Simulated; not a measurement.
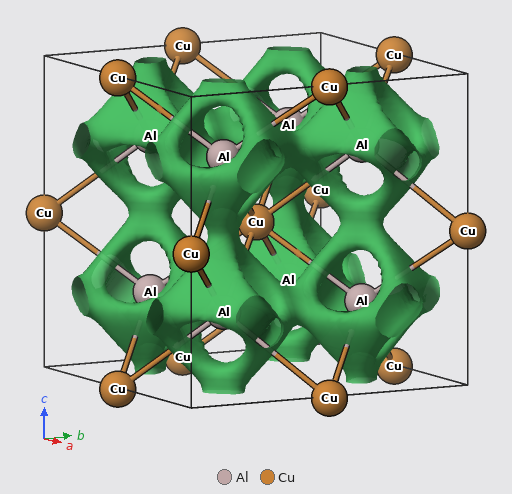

Al$_{2}$Cu. Isosurface of the electron localisation function at 0.6 (green), seen at an oblique angle. Only the valence region is drawn (cores and ρ < 0.01 e/Å³ removed). Sticks mark near contacts.

Space group Fmm2; a point of a scan over the structure, not its minimum; a structure from a database of computed crystals, not necessarily the ambient phase; changed on purpose from its base cell (mode 4 frozen in at -0.036 Å, equal normal strain along x and y +0.0267); not relaxed (largest force 0.4 eV/Å); computed pressure about −5 GPa in this cell; computed without spin polarisation; PAW files of the earlier set (soft_1).

Theory: DFT PBEsol, scalar-relativistic, plane waves, PAW.

```
Al Cu
1.0
     0.00000    0.00000    5.72632
    -4.15734    4.15734    0.00000
    -4.15734   -4.15734    0.00000
Al Cu
8 4
Direct
  0.25000 0.25000 0.75629
  0.75000 0.75000 0.75629
  0.25000 0.75000 0.25629
  0.75000 0.25000 0.25629
  0.25000 0.75000 0.75629
  0.75000 0.25000 0.75629
  0.25000 0.25000 0.25629
  0.75000 0.75000 0.25629
  0.00000 0.50000 0.99466
  0.50000 0.00000 0.99466
  0.00000 0.00000 0.49466
  0.50000 0.50000 0.49466
```

**Where are the electrons localised?**

The surface consists of one network that runs through the whole crystal, counted in one cell of 12 atoms. Regions shared between cells count once. Profiles from the grid: Al–Cu (2.48 Å): the ELF peaks at about 0.70 between the atoms. Al–Cu (2.56 Å): the ELF peaks at about 0.70 between the atoms.

**Does the calculation make it a metal, or give it a gap?**

It is gapless in this calculation (a metal or semimetal).

Time and hardware: the PBEsol single point behind this (3 atoms in its input) took 70 s (wall time) on 2 threads of Arm Neoverse N1, with a peak memory of 0.73 GiB. The command was `dft run input.yaml --threads 2 --pin off --max-ram 4096MiB --backend cpu --events-out ev --progress --plain --runs-dir out`. The host was shared, so the time is rough. The program was a development build.
